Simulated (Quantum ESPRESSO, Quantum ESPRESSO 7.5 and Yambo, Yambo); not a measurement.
## Quasiparticle gap of Cu2O (Cuprite) in Yambo

Aim: the G0W0 gap of Cu2O (Cuprite) on LDA, step by step.

Main program and level: Quantum ESPRESSO 7.5 and Yambo 5.3.0; LDA and many-body steps on it, plane waves.

The database entry behind the starting cell differs from later determinations by our own check (0.1 to 0.3 % short, probably kX units), so it need not match the best structure at ambient conditions.

In doubt: a PseudoDojo file used here is known to give poor structures and forces, which bears on pressures, cells, forces and phonons.

### Step 1. Set-up

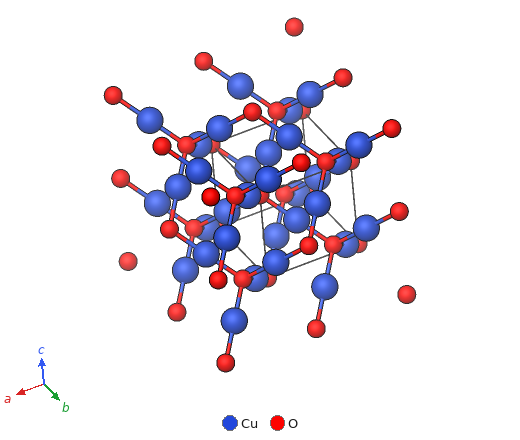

Start, viewed from a free direction; copper blue, oxygen red. 2×2×2 cells are drawn. Bonds to atoms that aren't drawn are left out. Some periodic images of atoms are drawn too.

The cell and positions come from the Crystallography Open Database and are kept as given unless a step says otherwise.

### Step 2. Ground state

This step: Quantum ESPRESSO 7.5; DFT, LDA, plane waves, norm-conserving pseudopotentials.

The ground-state density comes first.

Input file pw.in:

```
&control
  calculation = 'scf'
  prefix = 'x'
  outdir = 'o'
  pseudo_dir = 'pseudo'
/
&system
  ibrav = 0
  nat = 6
  ntyp = 2
  ecutwfc = 76.0
  nbnd = 51
  force_symmorphic = .true.
/
&electrons
  conv_thr = 1e-10
  electron_maxstep = 80
  mixing_beta = 0.5
/
ATOMIC_SPECIES
  Cu 63.546 Cu.upf
  O 15.999 O.upf
CELL_PARAMETERS angstrom
  4.2600000000 0.0000000000 0.0000000000
  0.0000000000 4.2600000000 0.0000000000
  0.0000000000 0.0000000000 4.2600000000
ATOMIC_POSITIONS crystal
  Cu 0.2500000000 0.2500000000 0.2500000000
  Cu 0.2500000000 0.7500000000 0.7500000000
  Cu 0.7500000000 0.7500000000 0.2500000000
  Cu 0.7500000000 0.2500000000 0.7500000000
  O 0.0000000000 0.0000000000 0.0000000000
  O 0.5000000000 0.5000000000 0.5000000000
K_POINTS automatic
  6 6 6 0 0 0
```

Run with:

```
OMP_NUM_THREADS=1 mpirun -n 4 pw.x -nk 4 -in pw.in > pw.out
```

The program printed:

```text
Program PWSCF v.7.5 starts

     This program is part of the open-source Quantum ESPRESSO suite
     for quantum simulation of materials; please cite
         "P. Giannozzi et al., J. Phys.:Condens. Matter 21 395502 (2009);
         "P. Giannozzi et al., J. Phys.:Condens. Matter 29 465901 (2017);
         "P. Giannozzi et al., J. Chem. Phys. 152 154105 (2020);
     in publications or presentations arising from this work. More details at
     Message from routine setup:
     using ibrav=0 with symmetry is DISCOURAGED, use correct ibrav instead

     G-vector sticks info

     bravais-lattice index     =            0
     lattice parameter (alat)  =       8.0502  a.u.
     unit-cell volume          =     521.7055 (a.u.)^3
     number of atoms/cell      =            6
     number of atomic types    =            2
     number of electrons       =        88.00
     number of Kohn-Sham states=           51
     kinetic-energy cutoff     =      76.0000  Ry
     charge density cutoff     =     304.0000  Ry
     scf convergence threshold =      1.0E-10
     mixing beta               =       0.5000
     number of iterations used =            8  plain     mixing
     Exchange-correlation= SLA  PW   NOGX NOGC
                           (   1   4   0   0   0   0   0)

     celldm(1)=   8.050233  celldm(2)=   0.000000  celldm(3)=   0.000000
     celldm(4)=   0.000000  celldm(5)=   0.000000  celldm(6)=   0.000000

     crystal axes: (cart. coord. in units of alat)
               a(1) = (   1.000000   0.000000   0.000000 )
               a(2) = (   0.000000   1.000000   0.000000 )
               a(3) = (   0.000000   0.000000   1.000000 )

     reciprocal axes: (cart. coord. in units 2 pi/alat)
               b(1) = (  1.000000  0.000000  0.000000 )
               b(2) = (  0.000000  1.000000  0.000000 )
               b(3) = (  0.000000  0.000000  1.000000 )
     Pseudo is Norm-conserving + core correction, Zval = 19.0
     Generated using ONCVPSP code by D. R. Hamann
     Using radial grid of 1456 points,  6 beta functions with:
     Pseudo is Norm-conserving + core correction, Zval =  6.0
     Generated using ONCVPSP code by D. R. Hamann
     Using radial grid of  926 points,  5 beta functions with:
     Cu               19.00    63.54600     Cu( 1.00)
     O                 6.00    15.99900     O ( 1.00)

     24 Sym. Ops. (no inversion) found

   Cartesian axes

     site n.     atom                  positions (alat units)
         1        Cu     tau(   1) = (   0.2500000   0.2500000   0.2500000  )
         2        Cu     tau(   2) = (   0.2500000   0.7500000   0.7500000  )
         3        Cu     tau(   3) = (   0.7500000   0.7500000   0.2500000  )
         4        Cu     tau(   4) = (   0.7500000   0.2500000   0.7500000  )
         5        O      tau(   5) = (   0.0000000   0.0000000   0.0000000  )
         6        O      tau(   6) = (   0.5000000   0.5000000   0.5000000  )

     number of k points=    20
                       cart. coord. in units 2pi/alat
        k(    1) = (   0.0000000   0.0000000   0.0000000), wk =   0.0092593
        k(    2) = (   0.0000000   0.0000000   0.1666667), wk =   0.0555556
        k(    3) = (   0.0000000   0.0000000   0.3333333), wk =   0.0555556
        k(    4) = (   0.0000000   0.0000000  -0.5000000), wk =   0.0277778
        k(    5) = (   0.0000000   0.1666667   0.1666667), wk =   0.1111111
        k(    6) = (   0.0000000   0.1666667   0.3333333), wk =   0.2222222
        k(    7) = (   0.0000000   0.1666667  -0.5000000), wk =   0.1111111
        k(    8) = (   0.0000000   0.3333333   0.3333333), wk =   0.1111111
        k(    9) = (   0.0000000   0.3333333  -0.5000000), wk =   0.1111111
        k(   10) = (   0.0000000  -0.5000000  -0.5000000), wk =   0.0277778
     [... 8 further rows ...]
        k(   19) = (   0.3333333  -0.5000000  -0.5000000), wk =   0.0555556
        k(   20) = (  -0.5000000  -0.5000000  -0.5000000), wk =   0.0092593

     Dense  grid:    46753 G-vectors     FFT dimensions: (  45,  45,  45)

     Initial potential from superposition of free atoms

     starting charge      87.9991, renormalised to      88.0000
     Starting wfcs are   48 randomized atomic wfcs +    3 random wfcs

     per-process dynamical memory:    58.1 Mb

     Self-consistent Calculation

     iteration #  1     ecut=    76.00 Ry     beta= 0.50

     total energy              =   -1580.60212490 Ry
     estimated scf accuracy    <       1.99548913 Ry

     iteration #  2     ecut=    76.00 Ry     beta= 0.50

     total energy              =   -1581.23541311 Ry
     estimated scf accuracy    <       1.98313927 Ry

     iteration #  3     ecut=    76.00 Ry     beta= 0.50

     total energy              =   -1581.51176807 Ry
     estimated scf accuracy    <       0.03047587 Ry

     iteration #  4     ecut=    76.00 Ry     beta= 0.50

     total energy              =   -1581.52299978 Ry
     estimated scf accuracy    <       0.00612063 Ry

     iteration #  5     ecut=    76.00 Ry     beta= 0.50

     total energy              =   -1581.52228842 Ry
     estimated scf accuracy    <       0.00218502 Ry

     iteration #  6     ecut=    76.00 Ry     beta= 0.50

     total energy              =   -1581.52282532 Ry
     estimated scf accuracy    <       0.00017678 Ry

     iteration #  7     ecut=    76.00 Ry     beta= 0.50

     total energy              =   -1581.52282454 Ry
     estimated scf accuracy    <       0.00004783 Ry

     iteration #  8     ecut=    76.00 Ry     beta= 0.50

     total energy              =   -1581.52282743 Ry
     estimated scf accuracy    <       0.00000445 Ry

     iteration #  9     ecut=    76.00 Ry     beta= 0.50

     total energy              =   -1581.52282733 Ry
     estimated scf accuracy    <       0.00000123 Ry

     iteration # 10     ecut=    76.00 Ry     beta= 0.50

     total energy              =   -1581.52282742 Ry
     estimated scf accuracy    <       0.00000021 Ry

     iteration # 11     ecut=    76.00 Ry     beta= 0.50

     total energy              =   -1581.52282747 Ry
     estimated scf accuracy    <       0.00000001 Ry

     iteration # 12     ecut=    76.00 Ry     beta= 0.50

     End of self-consistent calculation

          k = 0.0000 0.0000 0.0000 (  5743 PWs)   bands (ev):

  -100.3338-100.3320-100.3320-100.3320 -58.3727 -58.3587 -58.3587 -58.3587
   -58.0867 -58.0867 -58.0781 -58.0781 -58.0781 -58.0769 -58.0769 -58.0769
    -8.9773  -8.1769   3.5452   3.5452   3.5452   6.0066   6.0220   6.0220
     6.0220   7.9400   7.9400   8.0238   8.0238   8.0238   8.9664   8.9664
     9.0709   9.0709   9.0709   9.2065   9.2065   9.2065   9.4654   9.4654
     9.4654  10.9200  10.9200  10.9200  11.4279  12.1139  12.1139  18.7375
    18.7375  18.7375  20.1468

          k = 0.0000 0.0000 0.1667 (  5823 PWs)   bands (ev):

  -100.3336-100.3322-100.3321-100.3321 -58.3735 -58.3599 -58.3598 -58.3598
   -58.0881 -58.0876 -58.0800 -58.0800 -58.0798 -58.0774 -58.0774 -58.0771
    -8.9234  -8.2299   3.6182   3.6474   3.6474   5.4389   5.7604   5.7604
     6.4489   7.9883   8.0207   8.0999   8.2299   8.2299   8.9505   8.9868
     9.0089   9.1025   9.1025   9.1074   9.2626   9.2626   9.3217   9.4333
     9.4333  10.0570  10.8472  10.8472  11.6668  12.5596  13.0294  18.3038
    18.6012  18.6013  18.8595

          k = 0.0000 0.0000 0.3333 (  5810 PWs)   bands (ev):

  -100.3333-100.3325-100.3321-100.3321 -58.3702 -58.3626 -58.3598 -58.3598
   -58.0858 -58.0851 -58.0815 -58.0800 -58.0800 -58.0791 -58.0774 -58.0774
    -8.7761  -8.3752   3.8465   3.9210   3.9210   4.7977   5.2478   5.2478
     6.9019   7.9072   8.1394   8.3841   8.5826   8.5826   8.7558   8.8333
     8.9076   9.0427   9.0544   9.0544   9.1990   9.2083   9.3550   9.3550
     9.5418   9.5418  10.6534  10.6534  12.3202  13.6294  13.6496  16.9094
    18.3265  18.3265  18.5281

          k = 0.0000 0.0000-0.5000 (  5846 PWs)   bands (ev):

     [... further k-points ...]

     highest occupied, lowest unoccupied level (ev):    10.9200   11.4279

!    total energy              =   -1581.52282747 Ry
     estimated scf accuracy    <          2.2E-11 Ry

     The total energy is the sum of the following terms:
     one-electron contribution =   -1037.38187371 Ry
     hartree contribution      =     556.76748042 Ry
     xc contribution           =    -200.53099371 Ry
     ewald contribution        =    -900.37744048 Ry

     convergence has been achieved in  12 iterations

     XML data file, charge density, pseudopotentials, collected wavefunctions

=------------------------------------------------------------------------------=
   JOB DONE.
=------------------------------------------------------------------------------=
```

Run time: 28 s. Hardware: 4 MPI ranks of Arm Neoverse V1, shared host; peak memory 0.45 GiB; 1.8 min of CPU time.

Numbers from this step:

```
total energy               : -21517.7143 eV
gap                        : 0.5079 eV
k of the valence top       : 0, 0, 0
k of the conduction bottom : 0, 0, 0
least direct gap           : 0.5079 eV
```

The gap is direct, at Γ.

### Step 3. Bands along the symmetry lines

Levels along a band path, at the cheap level, show where the edges lie and whether the meshes to come will hold them.

Input file pw.in:

```
&control
  calculation = 'bands'
  prefix = 'x'
  outdir = 'o'
  pseudo_dir = 'pseudo'
/
&system
  ibrav = 0
  nat = 6
  ntyp = 2
  ecutwfc = 76.0
  nbnd = 50
  force_symmorphic = .true.
/
&electrons
  conv_thr = 1e-9
  electron_maxstep = 80
  diago_full_acc = .true.
  diago_thr_init = 5e-6
/
ATOMIC_SPECIES
  Cu 63.546 Cu.upf
  O 15.999 O.upf
CELL_PARAMETERS angstrom
  4.2600000000 0.0000000000 0.0000000000
  0.0000000000 4.2600000000 0.0000000000
  0.0000000000 0.0000000000 4.2600000000
ATOMIC_POSITIONS crystal
  Cu 0.2500000000 0.2500000000 0.2500000000
  Cu 0.2500000000 0.7500000000 0.7500000000
  Cu 0.7500000000 0.7500000000 0.2500000000
  Cu 0.7500000000 0.2500000000 0.7500000000
  O 0.0000000000 0.0000000000 0.0000000000
  O 0.5000000000 0.5000000000 0.5000000000
K_POINTS crystal
  50
  0.00000000 0.00000000 0.00000000 1
  0.00000000 0.06250000 0.00000000 1
  0.00000000 0.12500000 0.00000000 1
  0.00000000 0.18750000 0.00000000 1
  0.00000000 0.25000000 0.00000000 1
  0.00000000 0.31250000 0.00000000 1
  0.00000000 0.37500000 0.00000000 1
  0.00000000 0.43750000 0.00000000 1
  0.00000000 0.50000000 0.00000000 1
  0.06250000 0.50000000 0.00000000 1
  0.12500000 0.50000000 0.00000000 1
  0.18750000 0.50000000 0.00000000 1
  0.25000000 0.50000000 0.00000000 1
  0.31250000 0.50000000 0.00000000 1
  0.37500000 0.50000000 0.00000000 1
  0.43750000 0.50000000 0.00000000 1
  0.50000000 0.50000000 0.00000000 1
  0.43750000 0.43750000 0.00000000 1
  0.37500000 0.37500000 0.00000000 1
  0.31250000 0.31250000 0.00000000 1
  0.25000000 0.25000000 0.00000000 1
  0.18750000 0.18750000 0.00000000 1
  0.12500000 0.12500000 0.00000000 1
  0.06250000 0.06250000 0.00000000 1
  0.00000000 0.00000000 0.00000000 1
  0.06250000 0.06250000 0.06250000 1
  0.12500000 0.12500000 0.12500000 1
  0.18750000 0.18750000 0.18750000 1
  0.25000000 0.25000000 0.25000000 1
  0.31250000 0.31250000 0.31250000 1
  0.37500000 0.37500000 0.37500000 1
  0.43750000 0.43750000 0.43750000 1
  0.50000000 0.50000000 0.50000000 1
  0.43750000 0.50000000 0.43750000 1
  0.37500000 0.50000000 0.37500000 1
  0.31250000 0.50000000 0.31250000 1
  0.25000000 0.50000000 0.25000000 1
  0.18750000 0.50000000 0.18750000 1
  0.12500000 0.50000000 0.12500000 1
  0.06250000 0.50000000 0.06250000 1
  0.00000000 0.50000000 0.00000000 1
  0.50000000 0.50000000 0.50000000 1
  0.50000000 0.50000000 0.43750000 1
  0.50000000 0.50000000 0.37500000 1
  0.50000000 0.50000000 0.31250000 1
  0.50000000 0.50000000 0.25000000 1
  0.50000000 0.50000000 0.18750000 1
  0.50000000 0.50000000 0.12500000 1
  0.50000000 0.50000000 0.06250000 1
  0.50000000 0.50000000 0.00000000 1
```

The program printed:

```text
[banner, memory and clock lines left out]
Program PWSCF v.7.5 starts

     Atomic positions and unit cell read from directory:
     o/x.save/

     Message from routine setup:
     using ibrav=0 with symmetry is DISCOURAGED, use correct ibrav instead

     G-vector sticks info

     bravais-lattice index     =            0
     lattice parameter (alat)  =       8.0502  a.u.
     unit-cell volume          =     521.7055 (a.u.)^3
     number of atoms/cell      =            6
     number of atomic types    =            2
     number of electrons       =        88.00
     number of Kohn-Sham states=           50
     kinetic-energy cutoff     =      76.0000  Ry
     charge density cutoff     =     304.0000  Ry
     Exchange-correlation= SLA  PW   NOGX NOGC
                           (   1   4   0   0   0   0   0)

     celldm(1)=   8.050233  celldm(2)=   0.000000  celldm(3)=   0.000000
     celldm(4)=   0.000000  celldm(5)=   0.000000  celldm(6)=   0.000000

     crystal axes: (cart. coord. in units of alat)
               a(1) = (   1.000000   0.000000   0.000000 )
               a(2) = (   0.000000   1.000000   0.000000 )
               a(3) = (   0.000000   0.000000   1.000000 )

     reciprocal axes: (cart. coord. in units 2 pi/alat)
               b(1) = (  1.000000  0.000000  0.000000 )
               b(2) = (  0.000000  1.000000  0.000000 )
               b(3) = (  0.000000  0.000000  1.000000 )
     Pseudo is Norm-conserving + core correction, Zval = 19.0
     Generated using ONCVPSP code by D. R. Hamann
     Using radial grid of 1456 points,  6 beta functions with:
     Pseudo is Norm-conserving + core correction, Zval =  6.0
     Generated using ONCVPSP code by D. R. Hamann
     Using radial grid of  926 points,  5 beta functions with:
     Cu               19.00    63.54600     Cu( 1.00)
     O                 6.00    15.99900     O ( 1.00)

     24 Sym. Ops. (no inversion) found

   Cartesian axes

     site n.     atom                  positions (alat units)
         1        Cu     tau(   1) = (   0.2500000   0.2500000   0.2500000  )
         2        Cu     tau(   2) = (   0.2500000   0.7500000   0.7500000  )
         3        Cu     tau(   3) = (   0.7500000   0.7500000   0.2500000  )
         4        Cu     tau(   4) = (   0.7500000   0.2500000   0.7500000  )
         5        O      tau(   5) = (   0.0000000   0.0000000   0.0000000  )
         6        O      tau(   6) = (   0.5000000   0.5000000   0.5000000  )

     number of k points=    50
                       cart. coord. in units 2pi/alat
        k(    1) = (   0.0000000   0.0000000   0.0000000), wk =   0.0400000
        k(    2) = (   0.0000000   0.0625000   0.0000000), wk =   0.0400000
        k(    3) = (   0.0000000   0.1250000   0.0000000), wk =   0.0400000
[...]
[... 38 further rows ...]
        k(   49) = (   0.5000000   0.5000000   0.0625000), wk =   0.0400000
        k(   50) = (   0.5000000   0.5000000   0.0000000), wk =   0.0400000

     Dense  grid:    46753 G-vectors     FFT dimensions: (  45,  45,  45)

     The potential is recalculated from file :
     o/x.save/charge-density

     Starting wfcs are   48 randomized atomic wfcs +    2 random wfcs

     Band Structure Calculation

     End of band structure calculation

          k = 0.0000 0.0000 0.0000 (  5743 PWs)   bands (ev):

  -100.3338-100.3320-100.3320-100.3320 -58.3727 -58.3586 -58.3586 -58.3586
   -58.0867 -58.0867 -58.0781 -58.0781 -58.0781 -58.0769 -58.0769 -58.0769
    -8.9773  -8.1769   3.5452   3.5452   3.5452   6.0066   6.0220   6.0220
     6.0220   7.9401   7.9401   8.0238   8.0238   8.0238   8.9665   8.9665
[...]
18.7375  18.7375

          k = 0.0000 0.0625 0.0000 (  5823 PWs)   bands (ev):

  -100.3338-100.3321-100.3321-100.3321 -58.3738 -58.3598 -58.3598 -58.3595
[...]
18.7163  18.7163

          k = 0.0000 0.1250 0.0000 (  5823 PWs)   bands (ev):

  -100.3337-100.3322-100.3321-100.3321 -58.3736 -58.3599 -58.3599 -58.3596
[...]
18.6575  18.6575

[...]
k = 0.5000 0.5000 0.0625 (  5860 PWs)   bands (ev):

  -100.3326-100.3326-100.3325-100.3325 -58.3692 -58.3661 -58.3598 -58.3598
[...]
17.3186  17.3186

          k = 0.5000 0.5000 0.0000 (  5856 PWs)   bands (ev):

  -100.3326-100.3326-100.3325-100.3325 -58.3677 -58.3677 -58.3597 -58.3597
[...]
8.7550   8.7550   9.0457   9.0457   9.1068   9.1068   9.4841   9.4841
     9.7343   9.7343  10.2510  10.2510  12.8115  12.8115  14.7167  14.7167
    17.6160  17.6160

     XML data file, pseudopotentials, collected wavefunctions
```

The job ended after 14 s (4 MPI ranks; peak memory 0.31 GiB).

Numbers from this step:

| Property | Result |
| --- | --- |
| gap | 0.5079 eV |
| k of the valence top | 0, 0, 0 |
| k of the conduction bottom | 0, 0, 0 |
| least direct gap | 0.5079 eV |

The gap is 0.508 eV, as in the run before at this level.

The electronic bands at the labelled points (eV, zero at the top of the highest filled band):

```
    point  band 41  band 42  band 43  band 44  band 45  band 46  band 47  band 48
        Γ    -1.45     0.00     0.00     0.00     0.51     1.19     1.19     7.82
        X    -1.17    -1.17    -0.42    -0.42     2.23     2.23     4.21     4.21
        M    -1.19    -1.19    -0.67    -0.67     1.89     1.89     3.80     3.80
        Γ    -1.45     0.00     0.00     0.00     0.51     1.19     1.19     7.82
        R    -1.05    -0.54    -0.54    -0.54     2.40     2.40     2.40     4.81
        X    -1.17    -1.17    -0.42    -0.42     2.23     2.23     4.21     4.21
jump to R    -1.05    -0.54    -0.54    -0.54     2.40     2.40     2.40     4.81
        M    -1.19    -1.19    -0.67    -0.67     1.89     1.89     3.80     3.80
```

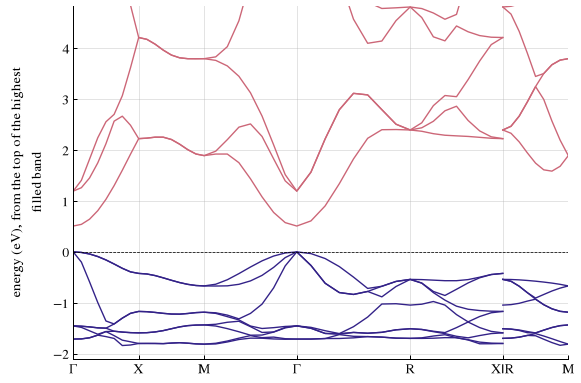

Electronic bands along the path; lines of filled and empty bands in two colours.

[end of part 1 of 3]

[Paths, hosts, dates, memory and timing lines, banners, echoed tables and standing remarks are left out of the program output.]

[Logs are printed without paths, hosts, clocks, repeated set-up lines and the standing remarks that a program may print on its own settings, such as how far it seeks lower states.]

[Runs of the session that timed out or met a known fault of the program may be left out.]

[Hosts, paths, dates, database ids (printed as entryN), source tags and the programs' standing remarks are cut or masked in the printed files.]
